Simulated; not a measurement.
# Band structure of MoSe₂

MoSe₂, hexagonal, space group P6₃/mmc (No. 194), a = 3.288 Å and c = 12.900 Å. The bands below were calculated with the PBE functional (a plane-wave cutoff of 1170 eV and 9 × 9 × 2 k-points). Dots are the computed points. Zero is the top of the valence band.

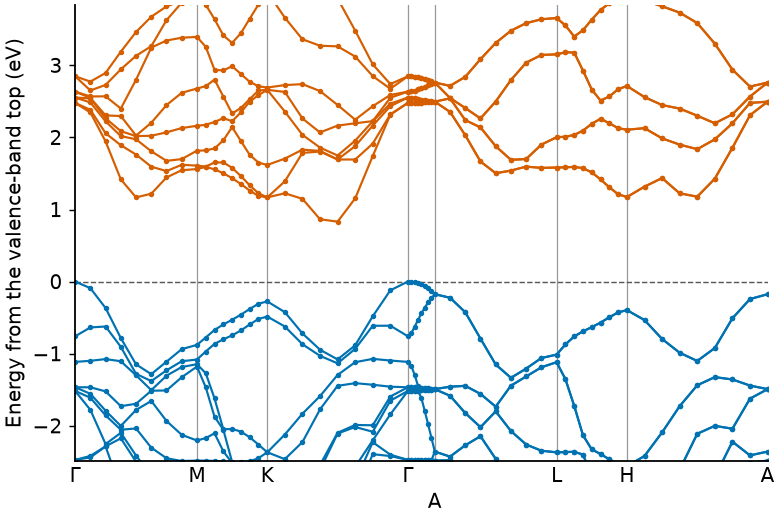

## Exercises

1. Where on the path does the valence band peak?
2. Where does the lowest empty state lie?
3. Is the gap on this path direct, and how large is it?

## Answers

1. At Γ.
2. Between K and Γ (about 50 % of the way from K).
3. Indirect, 0.83 eV; the smallest vertical gap is 1.44 eV.

PBE as a rule gives too small a gap, so the measured one is probably larger. The run leaves out spin–orbit coupling, which splits some of these bands by up to a few tenths of an eV.

Measured cost of the runs behind these results (PBE, MoSe2, 6 atoms, k-mesh 9×9×2, cutoff 1170.1 eV), all on 4 threads of Arm Neoverse V1, shared host:

| run | dense mesh | wall time |
| --- | --- | --- |
| SCF | – | 10 s |
| SCF, dense-mesh levels and bands, from a saved state | 18×18×4 | 48 s |
